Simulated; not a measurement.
# AlH3+ (doublet): PBE, r2SCAN, PBE0, B3LYP, wB97X-V, wB97M-V, B2PLYP, PBE-QIDH over vertical gaps between states and displaced geometries, cc-pVTZ

How well do these functionals follow the top wave-function level for AlH3+ (doublet) over vertical gaps between states and displaced geometries?

Computed with an electronic-structure code, Gaussian basis. Level: cc-pVTZ, all electrons in the functionals, frozen cores in the correlation of double hybrids and RPA.

The runs, in order: PBE, r2SCAN, PBE0, B3LYP, wB97X-V, wB97M-V, B2PLYP, PBE-QIDH, at charge 1, doublet; charge 1, quartet; displaced geometry v1; displaced geometry v2 (not every functional at every point).

18 further runs of the same task are left out: 9 for a known fault of the program, 5 that didn't finish, 4 set aside as unsound or not needed.

## 1. What is computed

The geometry is a PBE0/def2-TZVP stationary point (not a proven minimum).

4 atoms, charge 1, spin multiplicity 2.

Atoms are counted from 1 here; the program's logs count them from 0.

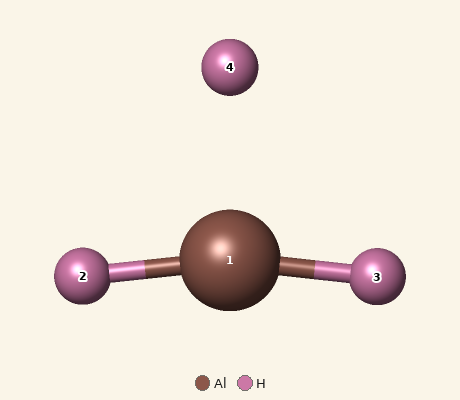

The structure; aluminium brown, hydrogen pink; atoms are numbered from 1 in the order of the file.

No dispersion term is added; wB97X-V, wB97M-V hold VV10 nonlocal correlation. B3LYP takes the VWN-RPA correlation.

The geometry shown and the zero of energy belong to the point charge 1, doublet. The yardstick, UCCSDT(Q), and other wave-function levels (R restricted, U unrestricted, valence and pair active spaces) come from earlier runs.

## 2. PBE, charge 1, doublet

Input file in.yaml:

```yaml
crystal:
  periodic: [false, false, false]
  atoms:
    - {symbol: Al, position_ang: [0.000000, 0.057143, 0.000000]}
    - {symbol: H, position_ang: [0.000000, 0.226182, -1.551199]}
    - {symbol: H, position_ang: [0.000000, 0.226189, 1.551197]}
    - {symbol: H, position_ang: [0.000000, -1.982029, 0.000004]}
basis:
  gaussian: {orbitals: cc-pVTZ}
total_charge: 1
magnetization: {spin_polarized: true, initial_magnetization: 1}
hamiltonian: {xc: {name: PBE}}
output: {orbitals: {seedname: orbitals}}
```

Started as:

```bash
dft run in.yaml --threads 1 --pin off --events-out ev --progress --plain --max-ram 2393MiB
```

The log of the run:

```text
Functional definition: PBE
  name "PBE"
  cite "Perdew, Burke & Ernzerhof, Phys. Rev. Lett. 77, 3865 (1996) doi:10.1103/PhysRevLett.77.3865"
  parent pbe
  parameter kappa = 0.804
  parameter beta = 0.06672455060314922
  exchange = pbe_x(kappa = kappa, mu = beta*pi^2/3)
  correlation = pbe_c(beta = beta)
453 factors; their error is unknown
mean field evaluation 1: about -6629.4090 eV, gradient 1.2e1 eV
mean field evaluation 2: about -6630.1237 eV, gradient 6.9e0 eV
mean field evaluation 4: about -6630.6651 eV, gradient 2.0e-1 eV
mean field evaluation 8: about -6630.6586 eV, gradient 6.9e-3 eV
mean field -6630.65860001 eV, -243.6722091284 hartree, gradient 3.9e-5 eV, S^2 0.752459; 0 other end points of the search recorded, 0 dependent functions left out
reference -6630.65864158 eV, -243.6722106563 hartree; 8, 7 occupied and 68, 69 virtual orbitals, 453 factors
Total energy: -6630.65864158 eV, -243.6722106563 hartree
```

Wall time 2 s (1 thread of Intel Xeon at 2.50GHz, shared host).

From the report: ⟨S²⟩ of the determinant 0.752 (pure doublet: 0.75).

## 3. PBE, charge 1, quartet

in.yaml, as its differences from that of step 2:

```diff
@@ -10,3 +10,3 @@
 total_charge: 1
-magnetization: {spin_polarized: true, initial_magnetization: 1}
+magnetization: {spin_polarized: true, initial_magnetization: 3}
 hamiltonian: {xc: {name: PBE}}
```

Same command.

The log of the run (excerpt; [...] marks lines left out):

```text
Functional definition: PBE
  name "PBE"
  cite "Perdew, Burke & Ernzerhof, Phys. Rev. Lett. 77, 3865 (1996) doi:10.1103/PhysRevLett.77.3865"
  parent pbe
[...]
453 factors; their error is unknown
[...]
mean field -6625.39994089 eV, -243.4789569702 hartree, gradient 2.0e-5 eV, S^2 3.756278; 3 other end points of the search recorded, 0 dependent functions left out
reference -6625.39998805 eV, -243.4789587035 hartree; 9, 6 occupied and 67, 70 virtual orbitals, 453 factors
Total energy: -6625.39998805 eV, -243.4789587035 hartree
```

Run time: 4.7 s. Hardware: 1 thread of Intel Xeon at 2.50GHz, shared host.

From the report: ⟨S²⟩ of the determinant 3.756 (pure quartet: 3.75).

From charge 1, doublet: +5258.7 meV.

## 4. PBE, displaced geometry v1

Input file in.yaml:

```yaml
crystal:
  periodic: [false, false, false]
  atoms:
    - {symbol: Al, position_ang: [0.000314, 0.056895, 0.002986]}
    - {symbol: H, position_ang: [-0.000519, 0.209794, -1.559365]}
    - {symbol: H, position_ang: [0.047445, 0.269106, 1.500417]}
    - {symbol: H, position_ang: [-0.055332, -2.001924, -0.020978]}
basis:
  gaussian: {orbitals: cc-pVTZ}
total_charge: 1
magnetization: {spin_polarized: true, initial_magnetization: 1}
hamiltonian: {xc: {name: PBE}}
output: {orbitals: {seedname: orbitals}}
```

Launched as before.

The log of the run (excerpt; [...] marks lines left out):

```text
Functional definition: PBE
  name "PBE"
  cite "Perdew, Burke & Ernzerhof, Phys. Rev. Lett. 77, 3865 (1996) doi:10.1103/PhysRevLett.77.3865"
  parent pbe
[...]
453 factors; their error is unknown
[...]
mean field -6630.63237370 eV, -243.6712453295 hartree, gradient 4.4e-5 eV, S^2 0.752335; 0 other end points of the search recorded, 0 dependent functions left out
reference -6630.63241597 eV, -243.6712468827 hartree; 8, 7 occupied and 68, 69 virtual orbitals, 453 factors
Total energy: -6630.63241597 eV, -243.6712468827 hartree
```

Run time: 2.3 s. Hardware: 1 thread of Intel Xeon at 2.50GHz, shared host.

From the report: ⟨S²⟩ of the determinant 0.752 (pure doublet: 0.75).

From charge 1, doublet: +26.2 meV.

## 5. PBE, displaced geometry v2

Input file in.yaml:

```yaml
crystal:
  periodic: [false, false, false]
  atoms:
    - {symbol: Al, position_ang: [0.008676, 0.060334, -0.001231]}
    - {symbol: H, position_ang: [-0.156198, 0.237750, -1.540835]}
    - {symbol: H, position_ang: [-0.079578, 0.205327, 1.553381]}
    - {symbol: H, position_ang: [0.003531, -2.058158, 0.020397]}
basis:
  gaussian: {orbitals: cc-pVTZ}
total_charge: 1
magnetization: {spin_polarized: true, initial_magnetization: 1}
hamiltonian: {xc: {name: PBE}}
output: {orbitals: {seedname: orbitals}}
```

Same command.

The log of the run (excerpt; [...] marks lines left out):

```text
Functional definition: PBE
  name "PBE"
  cite "Perdew, Burke & Ernzerhof, Phys. Rev. Lett. 77, 3865 (1996) doi:10.1103/PhysRevLett.77.3865"
  parent pbe
[...]
453 factors; their error is unknown
[...]
mean field -6630.63770127 eV, -243.6714411142 hartree, gradient 2.9e-5 eV, S^2 0.751993; 0 other end points of the search recorded, 0 dependent functions left out
reference -6630.63774393 eV, -243.6714426818 hartree; 8, 7 occupied and 68, 69 virtual orbitals, 453 factors
Total energy: -6630.63774393 eV, -243.6714426818 hartree
```

Run time: 2.1 s. Hardware: 1 thread of Intel Xeon at 2.50GHz, shared host.

From the report: ⟨S²⟩ of the determinant 0.752 (pure doublet: 0.75).

From charge 1, doublet: +20.9 meV.

## 6. r2SCAN, charge 1, doublet

Input file in.yaml:

```yaml
crystal:
  periodic: [false, false, false]
  atoms:
    - {symbol: Al, position_ang: [0.000000, 0.057143, 0.000000]}
    - {symbol: H, position_ang: [0.000000, 0.226182, -1.551199]}
    - {symbol: H, position_ang: [0.000000, 0.226189, 1.551197]}
    - {symbol: H, position_ang: [0.000000, -1.982029, 0.000004]}
basis:
  gaussian: {orbitals: cc-pVTZ}
total_charge: 1
magnetization: {spin_polarized: true, initial_magnetization: 1}
hamiltonian: {xc: {name: r2SCAN}}
output: {forces: true}
```

The command is unchanged.

The log of the run:

```text
Functional definition: r2SCAN
  name "r2SCAN"
  cite "Furness, Kaplan, Ning, Perdew & Sun, J. Phys. Chem. Lett. 11, 8208 (2020) doi:10.1021/acs.jpclett.0c02405"
  cite "Furness, Kaplan, Ning, Perdew & Sun, J. Phys. Chem. Lett. 11, 9248 (2020) doi:10.1021/acs.jpclett.0c03077"
  parent r2scan
  parameter k0 = 0.174
  parameter k1 = 0.065
  parameter a1 = 4.9479
  exchange = r2scan_x(k0 = k0, k1 = k1, a1 = a1)
  correlation = r2scan_c
453 factors; their error is unknown
mean field evaluation 1: about -6632.9042 eV, gradient 9.8e0 eV
mean field evaluation 2: about -6633.5401 eV, gradient 4.8e0 eV
mean field evaluation 4: about -6633.8132 eV, gradient 1.7e-1 eV
mean field evaluation 8: about -6633.8068 eV, gradient 1.1e-2 eV
mean field -6633.80681705 eV, -243.7879039708 hartree, gradient 4.6e-5 eV, S^2 0.754672; 0 other end points of the search recorded, 0 dependent functions left out
the calculation of the forces begins
reference -6633.80683298 eV, -243.7879045562 hartree; 8, 7 occupied and 68, 69 virtual orbitals, 453 factors
Total energy: -6633.80683298 eV, -243.7879045562 hartree
Atom 0 at     0.000000     0.057143     0.000000 Å, force     0.000000    -0.195120     0.000000 eV/Å
Atom 1 at     0.000000     0.226182    -1.551199 Å, force    -0.000000     0.010748    -0.043969 eV/Å
Atom 2 at     0.000000     0.226189     1.551197 Å, force    -0.000000     0.010748     0.043969 eV/Å
Atom 3 at     0.000000    -1.982029     0.000004 Å, force    -0.000000     0.173625    -0.000000 eV/Å
Dipole moment:     0.000000    -0.173272     0.000000 e Å
```

It took 4.2 s on 1 thread of Intel Xeon at 2.50GHz, shared host.

From the report: ⟨S²⟩ of the determinant 0.755 (pure doublet: 0.75).

## 7. r2SCAN, charge 1, quartet

in.yaml, as its differences from that of step 6:

```diff
@@ -10,4 +10,3 @@
 total_charge: 1
-magnetization: {spin_polarized: true, initial_magnetization: 1}
+magnetization: {spin_polarized: true, initial_magnetization: 3}
 hamiltonian: {xc: {name: r2SCAN}}
-output: {forces: true}
```

Same command.

The log of the run (excerpt; [...] marks lines left out):

```text
Functional definition: r2SCAN
  name "r2SCAN"
  cite "Furness, Kaplan, Ning, Perdew & Sun, J. Phys. Chem. Lett. 11, 8208 (2020) doi:10.1021/acs.jpclett.0c02405"
  cite "Furness, Kaplan, Ning, Perdew & Sun, J. Phys. Chem. Lett. 11, 9248 (2020) doi:10.1021/acs.jpclett.0c03077"
  parent r2scan
[...]
453 factors; their error is unknown
[...]
mean field -6628.48777927 eV, -243.5924329379 hartree, gradient 3.0e-5 eV, S^2 3.761683; 4 other end points of the search recorded, 0 dependent functions left out
reference -6628.48779743 eV, -243.5924336051 hartree; 9, 6 occupied and 67, 70 virtual orbitals, 453 factors
Total energy: -6628.48779743 eV, -243.5924336051 hartree
```

It took 8.5 s on 1 thread of Intel Xeon at 2.50GHz, shared host.

From the report: ⟨S²⟩ of the determinant 3.762 (pure quartet: 3.75).

From charge 1, doublet: +5319.0 meV.

## 8. r2SCAN, displaced geometry v1

Input file in.yaml:

```yaml
crystal:
  periodic: [false, false, false]
  atoms:
    - {symbol: Al, position_ang: [0.000314, 0.056895, 0.002986]}
    - {symbol: H, position_ang: [-0.000519, 0.209794, -1.559365]}
    - {symbol: H, position_ang: [0.047445, 0.269106, 1.500417]}
    - {symbol: H, position_ang: [-0.055332, -2.001924, -0.020978]}
basis:
  gaussian: {orbitals: cc-pVTZ}
total_charge: 1
magnetization: {spin_polarized: true, initial_magnetization: 1}
hamiltonian: {xc: {name: r2SCAN}}
output: {forces: true}
```

Launched as before.

The log of the run:

```text
Functional definition: r2SCAN
  name "r2SCAN"
  cite "Furness, Kaplan, Ning, Perdew & Sun, J. Phys. Chem. Lett. 11, 8208 (2020) doi:10.1021/acs.jpclett.0c02405"
  cite "Furness, Kaplan, Ning, Perdew & Sun, J. Phys. Chem. Lett. 11, 9248 (2020) doi:10.1021/acs.jpclett.0c03077"
  parent r2scan
  parameter k0 = 0.174
  parameter k1 = 0.065
  parameter a1 = 4.9479
  exchange = r2scan_x(k0 = k0, k1 = k1, a1 = a1)
  correlation = r2scan_c
453 factors; their error is unknown
mean field evaluation 1: about -6632.8427 eV, gradient 1.0e1 eV
mean field evaluation 2: about -6633.4960 eV, gradient 5.0e0 eV
mean field evaluation 4: about -6633.7896 eV, gradient 2.2e-1 eV
mean field evaluation 8: about -6633.7841 eV, gradient 8.0e-2 eV
mean field -6633.78412796 eV, -243.7870701621 hartree, gradient 8.6e-5 eV, S^2 0.754421; 0 other end points of the search recorded, 0 dependent functions left out
the calculation of the forces begins
reference -6633.78414396 eV, -243.7870707501 hartree; 8, 7 occupied and 68, 69 virtual orbitals, 453 factors
Total energy: -6633.78414396 eV, -243.7870707501 hartree
Atom 0 at     0.000314     0.056895     0.002986 Å, force     0.014443    -0.264418    -0.831538 eV/Å
Atom 1 at    -0.000519     0.209794    -1.559365 Å, force    -0.020243    -0.039075     0.074450 eV/Å
Atom 2 at     0.047445     0.269106     1.500417 Å, force     0.004044     0.107071     0.776738 eV/Å
Atom 3 at    -0.055332    -2.001924    -0.020978 Å, force     0.001756     0.196422    -0.019650 eV/Å
Dipole moment:    -0.016244    -0.188122    -0.005827 e Å
```

It took 4.5 s on 1 thread of Intel Xeon at 2.50GHz, shared host.

From the report: ⟨S²⟩ of the determinant 0.754 (pure doublet: 0.75).

From charge 1, doublet: +22.7 meV.

## 9. r2SCAN, displaced geometry v2

Input file in.yaml:

```yaml
crystal:
  periodic: [false, false, false]
  atoms:
    - {symbol: Al, position_ang: [0.008676, 0.060334, -0.001231]}
    - {symbol: H, position_ang: [-0.156198, 0.237750, -1.540835]}
    - {symbol: H, position_ang: [-0.079578, 0.205327, 1.553381]}
    - {symbol: H, position_ang: [0.003531, -2.058158, 0.020397]}
basis:
  gaussian: {orbitals: cc-pVTZ}
total_charge: 1
magnetization: {spin_polarized: true, initial_magnetization: 1}
hamiltonian: {xc: {name: r2SCAN}}
output: {forces: true}
```

Launched as before.

The log of the run:

```text
Functional definition: r2SCAN
  name "r2SCAN"
  cite "Furness, Kaplan, Ning, Perdew & Sun, J. Phys. Chem. Lett. 11, 8208 (2020) doi:10.1021/acs.jpclett.0c02405"
  cite "Furness, Kaplan, Ning, Perdew & Sun, J. Phys. Chem. Lett. 11, 9248 (2020) doi:10.1021/acs.jpclett.0c03077"
  parent r2scan
  parameter k0 = 0.174
  parameter k1 = 0.065
  parameter a1 = 4.9479
  exchange = r2scan_x(k0 = k0, k1 = k1, a1 = a1)
  correlation = r2scan_c
453 factors; their error is unknown
mean field evaluation 1: about -6632.8139 eV, gradient 1.0e1 eV
mean field evaluation 2: about -6633.4851 eV, gradient 5.0e0 eV
mean field evaluation 4: about -6633.7787 eV, gradient 1.8e-1 eV
mean field evaluation 8: about -6633.7727 eV, gradient 2.9e-2 eV
mean field -6633.77273453 eV, -243.7866514614 hartree, gradient 4.7e-5 eV, S^2 0.753828; 0 other end points of the search recorded, 0 dependent functions left out
the calculation of the forces begins
reference -6633.77275071 eV, -243.7866520561 hartree; 8, 7 occupied and 68, 69 virtual orbitals, 453 factors
Total energy: -6633.77275071 eV, -243.7866520561 hartree
Atom 0 at     0.008676     0.060334    -0.001231 Å, force    -0.278623    -0.270502     0.061541 eV/Å
Atom 1 at    -0.156198     0.237750    -1.540835 Å, force     0.126599     0.010224    -0.049886 eV/Å
Atom 2 at    -0.079578     0.205327     1.553381 Å, force     0.131040    -0.000367    -0.011714 eV/Å
Atom 3 at     0.003531    -2.058158     0.020397 Å, force     0.020984     0.260645     0.000059 eV/Å
Dipole moment:     0.073528    -0.178500     0.002174 e Å
```

Wall time 4.6 s (1 thread of Intel Xeon at 2.50GHz, shared host).

From the report: ⟨S²⟩ of the determinant 0.754 (pure doublet: 0.75).

From charge 1, doublet: +34.1 meV.

## 10. PBE0, charge 1, doublet

Input file in.yaml:

```yaml
crystal:
  periodic: [false, false, false]
  atoms:
    - {symbol: Al, position_ang: [0.000000, 0.057143, 0.000000]}
    - {symbol: H, position_ang: [0.000000, 0.226182, -1.551199]}
    - {symbol: H, position_ang: [0.000000, 0.226189, 1.551197]}
    - {symbol: H, position_ang: [0.000000, -1.982029, 0.000004]}
basis:
  gaussian: {orbitals: cc-pVTZ}
total_charge: 1
magnetization: {spin_polarized: true, initial_magnetization: 1}
hamiltonian: {xc: {name: PBE0}}
output: {forces: true, orbitals: {seedname: orbitals}}
```

Launched as before.

The log of the run (excerpt; [...] marks lines left out):

```text
Functional definition: PBE0
  name "PBE0"
  cite "Adamo & Barone, J. Chem. Phys. 110, 6158 (1999) doi:10.1063/1.478522"
  cite "Perdew, Burke & Ernzerhof, Phys. Rev. Lett. 77, 3865 (1996) doi:10.1103/PhysRevLett.77.3865"
  parent pbe
[...]
465 factors; their error is unknown
[...]
mean field -6631.36967563 eV, -243.6983406755 hartree, gradient 1.5e-5 eV, S^2 0.753010; 0 other end points of the search recorded, 0 dependent functions left out
[...]
Total energy: -6631.36970676 eV, -243.6983418197 hartree
Atom 0 at     0.000000     0.057143     0.000000 Å, force     0.000000     0.033924    -0.000000 eV/Å
Atom 1 at     0.000000     0.226182    -1.551199 Å, force    -0.000000    -0.005600    -0.024763 eV/Å
Atom 2 at     0.000000     0.226189     1.551197 Å, force    -0.000000    -0.005600     0.024763 eV/Å
Atom 3 at     0.000000    -1.982029     0.000004 Å, force    -0.000000    -0.022725     0.000000 eV/Å
Dipole moment:     0.000000    -0.200508     0.000000 e Å
```

Run time: 2.9 s. Hardware: 1 thread of Intel Xeon at 2.50GHz, shared host.

From the report: ⟨S²⟩ of the determinant 0.753 (pure doublet: 0.75).

## 11. PBE0, charge 1, quartet

in.yaml, as its differences from that of step 10:

```diff
@@ -10,4 +10,4 @@
 total_charge: 1
-magnetization: {spin_polarized: true, initial_magnetization: 1}
+magnetization: {spin_polarized: true, initial_magnetization: 3}
 hamiltonian: {xc: {name: PBE0}}
-output: {forces: true, orbitals: {seedname: orbitals}}
+output: {orbitals: {seedname: orbitals}}
```

The command is unchanged.

The log of the run (excerpt; [...] marks lines left out):

```text
Functional definition: PBE0
  name "PBE0"
  cite "Adamo & Barone, J. Chem. Phys. 110, 6158 (1999) doi:10.1063/1.478522"
  cite "Perdew, Burke & Ernzerhof, Phys. Rev. Lett. 77, 3865 (1996) doi:10.1103/PhysRevLett.77.3865"
  parent pbe
[...]
465 factors; their error is unknown
[...]
mean field -6625.92471236 eV, -243.4982419660 hartree, gradient 3.2e-5 eV, S^2 3.763854; 1 other end points of the search recorded, 0 dependent functions left out
reference -6625.92474756 eV, -243.4982432599 hartree; 9, 6 occupied and 67, 70 virtual orbitals, 465 factors
Total energy: -6625.92474756 eV, -243.4982432599 hartree
```

Run time: 2.5 s. Hardware: 1 thread of Intel Xeon at 2.50GHz, shared host.

From the report: ⟨S²⟩ of the determinant 3.764 (pure quartet: 3.75).

From charge 1, doublet: +5445.0 meV.

The fields below are evaluated on a grid from the run's orbitals.

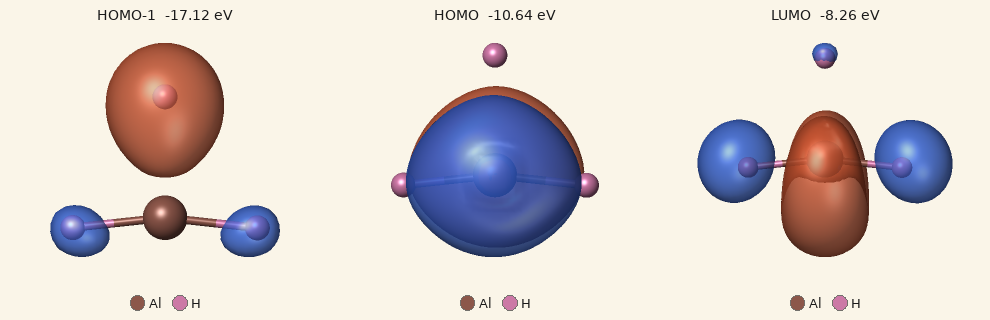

PBE0/cc-pVTZ orbitals (alpha spin) near the gap, drawn at the value that encloses 70 % of each; the two colours are the two signs.

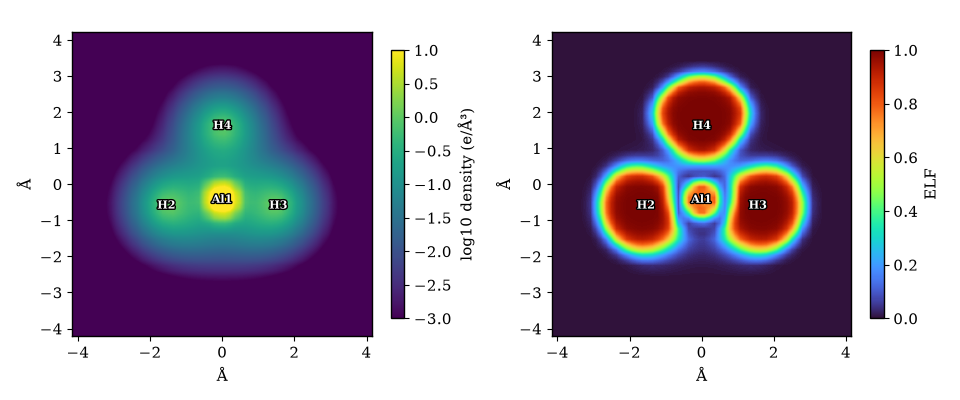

Density (left) and ELF (right) in a plane through or near 4 of the atoms.

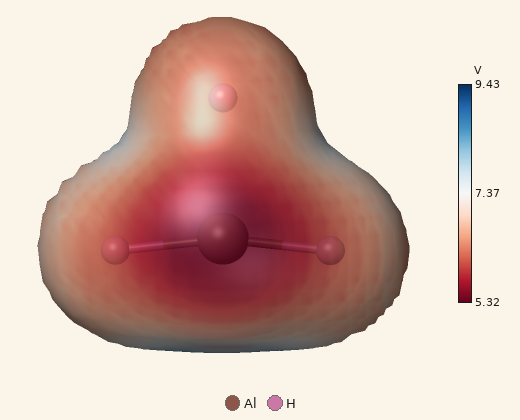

The potential that a unit positive charge feels on the 0.002 e/bohr³ surface, from 5.32 to 9.43 V.

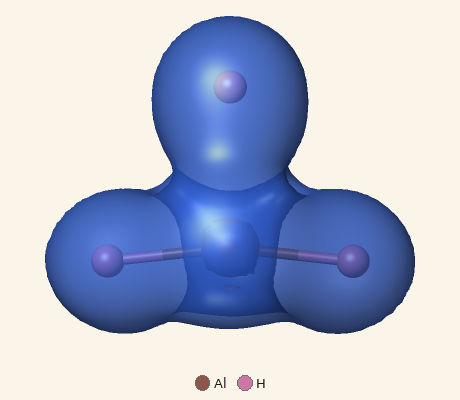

Spin density at ±0.04 e/Å³ (alpha excess blue, beta excess red).

## 12. PBE0, displaced geometry v1

Input file in.yaml:

```yaml
crystal:
  periodic: [false, false, false]
  atoms:
    - {symbol: Al, position_ang: [0.000314, 0.056895, 0.002986]}
    - {symbol: H, position_ang: [-0.000519, 0.209794, -1.559365]}
    - {symbol: H, position_ang: [0.047445, 0.269106, 1.500417]}
    - {symbol: H, position_ang: [-0.055332, -2.001924, -0.020978]}
basis:
  gaussian: {orbitals: cc-pVTZ}
total_charge: 1
magnetization: {spin_polarized: true, initial_magnetization: 1}
hamiltonian: {xc: {name: PBE0}}
output: {forces: true, orbitals: {seedname: orbitals}}
```

Launched as before.

The log of the run (excerpt; [...] marks lines left out):

```text
Functional definition: PBE0
  name "PBE0"
  cite "Adamo & Barone, J. Chem. Phys. 110, 6158 (1999) doi:10.1063/1.478522"
  cite "Perdew, Burke & Ernzerhof, Phys. Rev. Lett. 77, 3865 (1996) doi:10.1103/PhysRevLett.77.3865"
  parent pbe
[...]
465 factors; their error is unknown
[...]
mean field -6631.35027560 eV, -243.6976277376 hartree, gradient 6.7e-5 eV, S^2 0.752837; 0 other end points of the search recorded, 0 dependent functions left out
[...]
Total energy: -6631.35030727 eV, -243.6976289015 hartree
Atom 0 at     0.000314     0.056895     0.002986 Å, force     0.021161    -0.040859    -0.874614 eV/Å
Atom 1 at    -0.000519     0.209794    -1.559365 Å, force    -0.020917    -0.046521     0.105030 eV/Å
Atom 2 at     0.047445     0.269106     1.500417 Å, force     0.002805     0.082695     0.777080 eV/Å
Atom 3 at    -0.055332    -2.001924    -0.020978 Å, force    -0.003050     0.004684    -0.007495 eV/Å
Dipole moment:    -0.016868    -0.214008    -0.001401 e Å
```

It took 2.9 s on 1 thread of Intel Xeon at 2.50GHz, shared host.

From the report: ⟨S²⟩ of the determinant 0.753 (pure doublet: 0.75).

From charge 1, doublet: +19.4 meV.

(Part 1 of 3 ends here.)
